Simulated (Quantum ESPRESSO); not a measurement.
# Angle-resolved view of the (110) face of bcc Cs (4-atom slab)

How far below the vacuum do the levels of the (110) face of bcc Cs (4-atom slab) lie, and where along the normal do they sit? Spin–orbit coupling is left out of the bands unless a step names it.

Program: Quantum ESPRESSO 7.5. Level of theory: DFT, PBEsol, plane waves, ultrasoft GBRV pseudopotentials, scalar-relativistic. Results are calculated unless marked as measured.

## Step 1: The starting structure

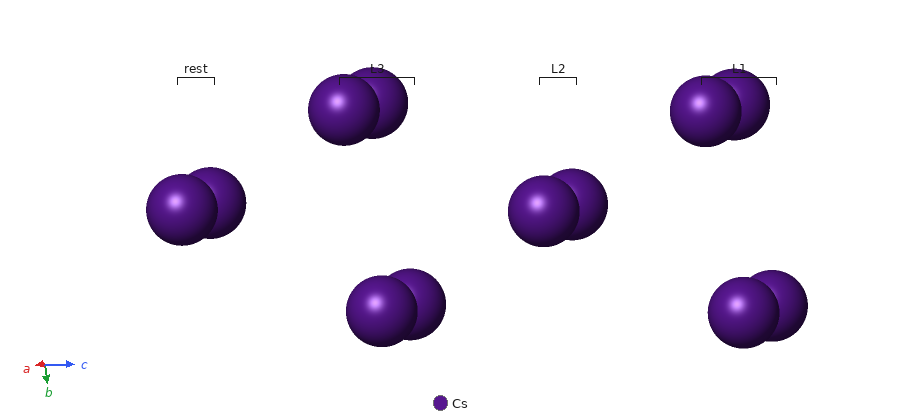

Start, viewed from the side, with the c axis across the page; caesium purple. Some periodic images of atoms are drawn too.

The cell holds 4 atoms: 4 Cs. Its edges and angles: a = 5.254 Å, b = 8.580 Å, c = 25.870 Å, α = 90.0°, β = 90.0°, γ = 144.7°. It derives from Cs. How the cell was made: stoichiometric; both faces alike. Regions: L1, 1 atom (1 Cs); L2, 1 atom (1 Cs); L3, 1 atom (1 Cs); rest, 1 atom (1 Cs). Vacuum lies along c.

## Step 2: Relaxation

Levels and vacuum steps follow bond lengths, so the atoms are relaxed first. 2 atoms are held to stand for the bulk.

Contents of relax.in:

```
&control
  calculation = 'relax'
  prefix = 'pes'
  outdir = './tmp'
  pseudo_dir = './pp'
  tprnfor = .true.
  nstep = 45
  forc_conv_thr = 0.00117
/
&system
  ibrav = 0
  nat = 4
  ntyp = 1
  ecutwfc = 40.0
  ecutrho = 200.0
  occupations = 'smearing'
  nbnd = 26
  smearing = 'fd'
  degauss = 0.00367
/
&electrons
  conv_thr = 2.4e-08
  mixing_beta = 0.3
  electron_maxstep = 120
  mixing_mode = 'local-TF'
/
&ions
/
ATOMIC_SPECIES
Cs 132.9055 cs_pbesol_v1.uspp.F.UPF
CELL_PARAMETERS angstrom
 5.254176125 0.000000000 0.000000000
 -7.005568166 4.953684757 0.000000000
 0.000000000 0.000000000 25.870050524
ATOMIC_POSITIONS crystal
Cs 0.000000000 0.000000000 0.748744209
Cs 0.000000000 0.500000000 0.582914736 0 0 0
Cs 0.000000000 0.000000000 0.417085264 0 0 0
Cs 0.000000000 0.500000000 0.251255791
K_POINTS automatic
10 10 1 0 0 0
```

Started as:

```
$ OMP_NUM_THREADS=1 mpirun -n 4 pw.x -nk 4 -in relax.in > relax.out
```

The program printed:

```text
Program PWSCF v.7.5 starts

     This program is part of the open-source Quantum ESPRESSO suite
     for quantum simulation of materials; please cite
         "P. Giannozzi et al., J. Phys.:Condens. Matter 21 395502 (2009);
         "P. Giannozzi et al., J. Phys.:Condens. Matter 29 465901 (2017);
         "P. Giannozzi et al., J. Chem. Phys. 152 154105 (2020);
          URL
     in publications or presentations arising from this work. More details at

     Parallel version (MPI & OpenMP), running on       4 processor cores
     Number of MPI processes:                 4
     Threads/MPI process:                     1

     MPI processes distributed on     1 nodes
     93853 MiB available memory on the printing compute node when the environment starts

     Current dimensions of program PWSCF are:
     Max number of different atomic species (ntypx) = 10
     Max number of k-points (npk) =  40000
     Max angular momentum in pseudopotentials (lmaxx) =  4
     Message from routine setup:
     using ibrav=0 with symmetry is DISCOURAGED, use correct ibrav instead

     K-points division:     npool     =       4
     Subspace diagonalization in iterative solution of the eigenvalue problem:
     a serial algorithm will be used

     G-vector sticks info
     --------------------
     sticks:   dense  smooth     PW     G-vecs:    dense   smooth      PW
     Sum        1489    1175    383               217213   155099   28329

     Using Slab Decomposition

     bravais-lattice index     =            0
     lattice parameter (alat)  =       9.9290  a.u.
     unit-cell volume          =    4543.8802 (a.u.)^3
     number of atoms/cell      =            4
     number of atomic types    =            1
     number of electrons       =        36.00
     number of Kohn-Sham states=           26
     kinetic-energy cutoff     =      40.0000  Ry
     charge density cutoff     =     200.0000  Ry
     scf convergence threshold =      2.4E-08
     mixing beta               =       0.3000
     number of iterations used =            8  local-TF  mixing
     energy convergence thresh.=      1.0E-04
     force convergence thresh. =      1.2E-03
     Exchange-correlation= SLA  PW   PSX  PSC
                           (   1   4  10   8   0   0   0)
     nstep                     =           45

     celldm(1)=   9.928954  celldm(2)=   0.000000  celldm(3)=   0.000000
     celldm(4)=   0.000000  celldm(5)=   0.000000  celldm(6)=   0.000000

     crystal axes: (cart. coord. in units of alat)
               a(1) = (   1.000000   0.000000   0.000000 )
               a(2) = (  -1.333333   0.942809   0.000000 )
               a(3) = (   0.000000   0.000000   4.923712 )

     reciprocal axes: (cart. coord. in units 2 pi/alat)
               b(1) = (  1.000000  1.414214 -0.000000 )
               b(2) = (  0.000000  1.060660  0.000000 )
               b(3) = (  0.000000 -0.000000  0.203099 )

     PseudoPot. # 1 for Cs read from file:
     ./pp/cs_pbesol_v1.uspp.F.UPF
     Pseudo is Ultrasoft + core correction, Zval =  9.0
     Generated by new atomic code, or converted to UPF format
     Using radial grid of  905 points,  6 beta functions with:
                l(1) =   0
                l(2) =   0
                l(3) =   1
                l(4) =   1
                l(5) =   2
                l(6) =   2
     Q(r) pseudized with  6 coefficients,  rinner =    1.500   1.500   1.500
                                                       1.500   1.500

     atomic species   valence    mass     pseudopotential
     Cs                9.00   132.90550     Cs( 1.00)

      4 Sym. Ops., with inversion, found ( 2 have fractional translation)

   Cartesian axes

     site n.     atom                  positions (alat units)
         1        Cs     tau(   1) = (   0.0000000   0.0000000   3.6866009  )
         2        Cs     tau(   2) = (  -0.6666667   0.4714045   2.8701043  )
         3        Cs     tau(   3) = (   0.0000000   0.0000000   2.0536078  )
         4        Cs     tau(   4) = (  -0.6666667   0.4714045   1.2371112  )

     number of k points=    52  Fermi-Dirac smearing, width (Ry)=  0.0037
                       cart. coord. in units 2pi/alat
        k(    1) = (   0.0000000   0.0000000   0.0000000), wk =   0.0200000
        k(    2) = (   0.0000000   0.1060660   0.0000000), wk =   0.0400000
        k(    3) = (   0.0000000   0.2121320   0.0000000), wk =   0.0400000
        k(    4) = (   0.0000000   0.3181981   0.0000000), wk =   0.0400000
        k(    5) = (   0.0000000   0.4242641   0.0000000), wk =   0.0400000
        k(    6) = (   0.0000000  -0.5303301   0.0000000), wk =   0.0200000
        k(    7) = (   0.1000000   0.1414214   0.0000000), wk =   0.0400000
        k(    8) = (   0.1000000   0.2474874   0.0000000), wk =   0.0400000
        k(    9) = (   0.1000000   0.3535534   0.0000000), wk =   0.0400000
        k(   10) = (   0.1000000   0.4596194   0.0000000), wk =   0.0400000
        k(   11) = (   0.1000000   0.5656854   0.0000000), wk =   0.0400000
        k(   12) = (   0.1000000  -0.3889087   0.0000000), wk =   0.0400000
        k(   13) = (   0.1000000  -0.2828427   0.0000000), wk =   0.0400000
        k(   14) = (   0.1000000  -0.1767767   0.0000000), wk =   0.0400000
        k(   15) = (   0.1000000  -0.0707107   0.0000000), wk =   0.0400000
        k(   16) = (   0.1000000   0.0353553   0.0000000), wk =   0.0400000
[...]
k(   45) = (   0.4000000   0.3535534   0.0000000), wk =   0.0400000
        k(   46) = (   0.4000000   0.4596194   0.0000000), wk =   0.0400000
        k(   47) = (  -0.5000000  -0.7071068   0.0000000), wk =   0.0200000
        k(   48) = (  -0.5000000  -0.6010408   0.0000000), wk =   0.0400000
        k(   49) = (  -0.5000000  -0.4949747   0.0000000), wk =   0.0400000
        k(   50) = (  -0.5000000  -0.3889087   0.0000000), wk =   0.0400000
        k(   51) = (  -0.5000000  -0.2828427   0.0000000), wk =   0.0400000
        k(   52) = (  -0.5000000  -1.2374369   0.0000000), wk =   0.0200000

     Dense  grid:   217213 G-vectors     FFT dimensions: (  45,  80, 225)

     Smooth grid:   155099 G-vectors     FFT dimensions: (  40,  72, 200)

     Estimated max dynamical RAM per process >     439.82 MB

     Estimated total dynamical RAM >       1.56 GB

     Initial potential from superposition of free atoms

     starting charge      35.8490, renormalised to      36.0000

     negative rho (up, down):  4.808E-04 0.000E+00
     Starting wfcs are   52 randomized atomic wfcs

     total cpu time spent up to now is       12.6 secs

[...]
-23.1615 -23.1615 -22.9492 -22.9453  -9.9713  -9.9696  -9.8819  -9.8818
    -9.8636  -9.8636  -9.7655  -9.6990  -9.6908  -9.6738  -9.6611  -9.6609
    -0.7330  -0.4312   0.0527   0.5976   1.5848   1.8152   2.1640   2.5531
     2.6728   2.7384

          k = 0.0000 0.1061 0.0000 ( 19339 PWs)   bands (ev):

   -23.1611 -23.1611 -22.9487 -22.9451  -9.9696  -9.9683  -9.8887  -9.8885
    -9.8683  -9.8683  -9.7636  -9.7078  -9.6876  -9.6803  -9.6665  -9.6652
    -0.6485  -0.3495   0.1325   0.6799   1.6101   1.8463   2.1763   2.5031
     2.6189   2.7341

          k = 0.0000 0.2121 0.0000 ( 19397 PWs)   bands (ev):

   -23.1602 -23.1602 -22.9475 -22.9444  -9.9652  -9.9648  -9.9139  -9.9134
    -9.8729  -9.8727  -9.7600  -9.7289  -9.7031  -9.6881  -9.6738  -9.6684
    -0.4048  -0.1162   0.3566   0.9077   1.6735   1.9245   2.2071   2.3208
     2.4454   2.6369

          k = 0.0000 0.3182 0.0000 ( 19398 PWs)   bands (ev):

   -23.1590 -23.1590 -22.9459 -22.9436  -9.9608  -9.9603  -9.9472  -9.9467
    -9.8752  -9.8749  -9.7646  -9.7575  -9.7229  -9.6956  -9.6742  -9.6701
    -0.0297   0.2331   0.6754   1.2134   1.7572   1.9096   2.0677   2.1384
     2.3475   2.3779

          k = 0.0000 0.4243 0.0000 ( 19367 PWs)   bands (ev):

   -23.1580 -23.1580 -22.9444 -22.9432  -9.9743  -9.9741  -9.9572  -9.9566
    -9.8765  -9.8762  -9.7820  -9.7814  -9.7221  -9.7044  -9.6732  -9.6713
     0.4331   0.6347   0.9756   1.3275   1.7581   1.8026   1.8833   2.0183
     2.2309   2.3175

          k = 0.0000-0.5303 0.0000 ( 19340 PWs)   bands (ev):

   -23.1577 -23.1577 -22.9434 -22.9434  -9.9844  -9.9844  -9.9557  -9.9557
[...]
2.1964   2.1966

          k = 0.1000 0.1414 0.0000 ( 19399 PWs)   bands (ev):

[...]
2.4481   2.7036

          k = 0.1000 0.2475 0.0000 ( 19395 PWs)   bands (ev):

[...]
2.2900   2.4913

          k = 0.1000 0.3536 0.0000 ( 19393 PWs)   bands (ev):

[...]
2.2415   2.3312

          k = 0.1000 0.4596 0.0000 ( 19388 PWs)   bands (ev):

[...]
2.2081   2.2940

          k = 0.1000 0.5657 0.0000 ( 19397 PWs)   bands (ev):

[...]
2.1851   2.2503

          k = 0.1000-0.3889 0.0000 ( 19390 PWs)   bands (ev):

[...]
2.3198   2.3591

          k = 0.1000-0.2828 0.0000 ( 19399 PWs)   bands (ev):

[...]
2.4611   2.5111

          k = 0.1000-0.1768 0.0000 ( 19404 PWs)   bands (ev):

[...]
2.6732   2.7612

          k = 0.1000-0.0707 0.0000 ( 19343 PWs)   bands (ev):

[...]
2.7614   2.7758

          k = 0.1000 0.0354 0.0000 ( 19339 PWs)   bands (ev):

[...]
k = 0.2000 0.2828 0.0000 ( 19415 PWs)   bands (ev):

[...]
k = 0.2000 0.3889 0.0000 ( 19413 PWs)   bands (ev):

[...]
k = 0.2000 0.4950 0.0000 ( 19407 PWs)   bands (ev):

[...]
k = 0.2000 0.6010 0.0000 ( 19426 PWs)   bands (ev):

[...]
k = 0.2000 0.7071 0.0000 ( 19425 PWs)   bands (ev):

[...]
k = 0.2000-0.2475 0.0000 ( 19453 PWs)   bands (ev):

[...]
k = 0.2000-0.1414 0.0000 ( 19420 PWs)   bands (ev):

[...]
k = 0.2000-0.0354 0.0000 ( 19404 PWs)   bands (ev):

[...]
k = 0.3000-0.1061 0.0000 ( 19453 PWs)   bands (ev):

[...]
k = 0.3000-0.0000 0.0000 ( 19399 PWs)   bands (ev):

[...]
k = 0.4000 0.7778 0.0000 ( 19480 PWs)   bands (ev):

[...]
k = 0.4000 0.8839 0.0000 ( 19476 PWs)   bands (ev):

[...]
k = 0.4000 0.9899 0.0000 ( 19425 PWs)   bands (ev):

[...]
k = 0.4000 0.0354 0.0000 ( 19390 PWs)   bands (ev):

[...]
k = 0.4000 0.1414 0.0000 ( 19367 PWs)   bands (ev):

[...]
k = 0.4000 0.2475 0.0000 ( 19388 PWs)   bands (ev):

[...]
k = 0.4000 0.3536 0.0000 ( 19407 PWs)   bands (ev):

[...]
2.1809   2.3005

          k = 0.4000 0.4596 0.0000 ( 19442 PWs)   bands (ev):

[...]
2.1357   2.3016

          k =-0.5000-0.7071 0.0000 ( 19512 PWs)   bands (ev):

[...]
2.2856   2.6231

          k =-0.5000-0.6010 0.0000 ( 19481 PWs)   bands (ev):

[...]
2.2433   2.5190

          k =-0.5000-0.4950 0.0000 ( 19457 PWs)   bands (ev):

[...]
2.0865   2.3988

          k =-0.5000-0.3889 0.0000 ( 19426 PWs)   bands (ev):

[...]
-9.9072  -9.9067  -9.7839  -9.7817  -9.7319  -9.7144  -9.6972  -9.6891
     0.8396   1.0267   1.3197   1.4268   1.6973   1.8144   1.9238   1.9532
     2.1486   2.3417

          k =-0.5000-0.2828 0.0000 ( 19397 PWs)   bands (ev):

   -23.1574 -23.1574 -22.9436 -22.9427  -9.9825  -9.9823  -9.9550  -9.9545
    -9.8857  -9.8853  -9.7884  -9.7880  -9.7217  -9.7079  -9.6800  -9.6796
     0.8290   0.9465   1.1123   1.1521   1.7296   1.8183   1.9199   1.9471
     2.1853   2.2504

          k =-0.5000-1.2374 0.0000 ( 19340 PWs)   bands (ev):

   -23.1577 -23.1577 -22.9434 -22.9434  -9.9844  -9.9844  -9.9557  -9.9557
    -9.8768  -9.8768  -9.7905  -9.7905  -9.7137  -9.7137  -9.6723  -9.6723
     0.8966   0.8966   1.0056   1.0056   1.7783   1.7783   1.9378   1.9378
     2.1966   2.1967

     the Fermi energy is     0.8802 ev

!    total energy              =    -251.56064817 Ry
     estimated scf accuracy    <       0.00000002 Ry
     smearing contrib. (-TS)   =      -0.00328129 Ry
     internal energy E=F+TS    =    -251.55736688 Ry

     The total energy is F=E-TS. E is the sum of the following terms:
     one-electron contribution =    -246.73338358 Ry
     hartree contribution      =     126.68968927 Ry
     xc contribution           =    -119.77454013 Ry
     ewald contribution        =     -11.73913244 Ry

     convergence has been achieved in  11 iterations

     negative rho (up, down):  1.830E-06 0.000E+00

     Forces acting on atoms (cartesian axes, Ry/au):

     atom    1 type  1   force =     0.00000000    0.00000000   -0.00048425
     atom    2 type  1   force =     0.00000000    0.00000000    0.00023792
     atom    3 type  1   force =     0.00000000    0.00000000   -0.00023792
     atom    4 type  1   force =     0.00000000    0.00000000    0.00048425

     Total force =     0.000685     Total SCF correction =     0.000115
     SCF correction compared to forces is large: reduce conv_thr to get better values

     BFGS Geometry Optimization
     Energy error            =      4.7E-07 Ry
     Gradient error          =      4.8E-04 Ry/Bohr

     bfgs converged in   1 scf cycles and   0 bfgs steps
     (criteria: energy <  1.0E-04 Ry, force <  1.2E-03 Ry/Bohr)

     End of BFGS Geometry Optimization

     Final energy             =    -251.5606481703 Ry
Begin final coordinates

ATOMIC_POSITIONS (crystal)
Cs               0.0000000000        0.0000000000        0.7487442090
Cs               0.0000000000        0.5000000000        0.5829147360    0   0   0
Cs               0.0000000000        0.0000000000        0.4170852640    0   0   0
Cs               0.0000000000        0.5000000000        0.2512557910
End final coordinates

     XML data file, charge density, pseudopotentials, collected wavefunctions

     Called by init_run:

     Called by electrons:

     Called by c_bands:

     Called by *egterg:

     Called by h_psi:
                                        0.00s GPU  (     698 calls)

     General routines

     Parallel routines

=------------------------------------------------------------------------------=
   JOB DONE.
=------------------------------------------------------------------------------=
```

Wall time 4.3 min (4 MPI ranks of Arm Neoverse V1, shared host).

No atom moved by 0.005 Å in the relaxation.

This step gave:

```
free energy  : -3422.6570 eV
Fermi energy : 0.8802 eV
```

[end of part 1 of 5]

[Logs are printed without paths, hosts, clocks, repeated set-up lines and the standing remarks that a program may print on its own settings, such as how far it seeks lower states.]

[Hosts, paths, dates, database ids (printed as entryN), source tags and the programs' standing remarks are cut or masked in the printed files.]

[Maps of the electrostatic potential energy from the unnamed code leave out the sawtooth potential of an applied field or a dipole correction, so their vacuum need not be flat; work functions include it.]
